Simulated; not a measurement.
# TiSe₂O₆: crystal structure

TiSe₂O₆ (space group P2₁/c, No. 14), a = 4.769 Å, b = 8.338 Å, c = 6.826 Å and β = 110.7°. This is the relaxed structure, by PBEsol.

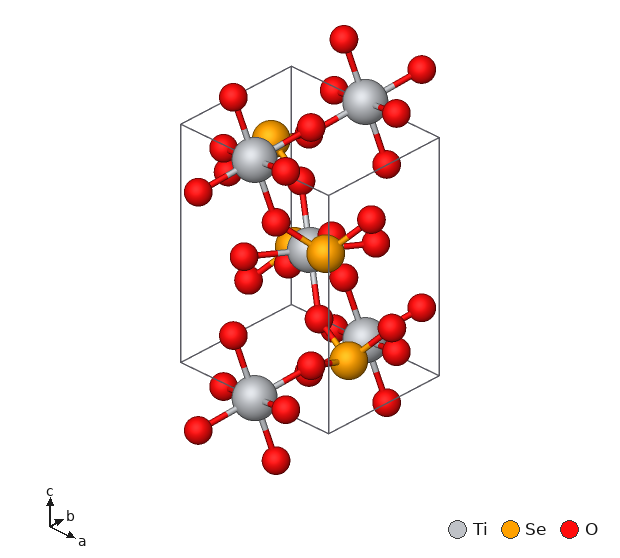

Thin lines mark the conventional cell. Atoms beyond the cell are drawn where they complete the neighbours of those inside.

Around each Ti lie six O, at the corners of an octahedron, 1.92–1.97 Å away. Around each Se lie three O, 1.70–1.72 Å away. No two TiO₆ octahedra have an atom in common. Each O is bound to one Se and one Ti. Taken together, the bonds run through the whole crystal in three dimensions.

The conventional cell holds 2 formula units in 253.9 Å³, which makes a density of 3.95 g/cm³. Whether TiSe₂O₆ takes this structure at room conditions isn't tested here.

The run (cell relaxation, PBEsol, TiSe2O6, 18 atoms, k-mesh 6×4×4, cutoff 420 eV) took 3.2 min on 4 threads of Arm Neoverse V1, shared host.
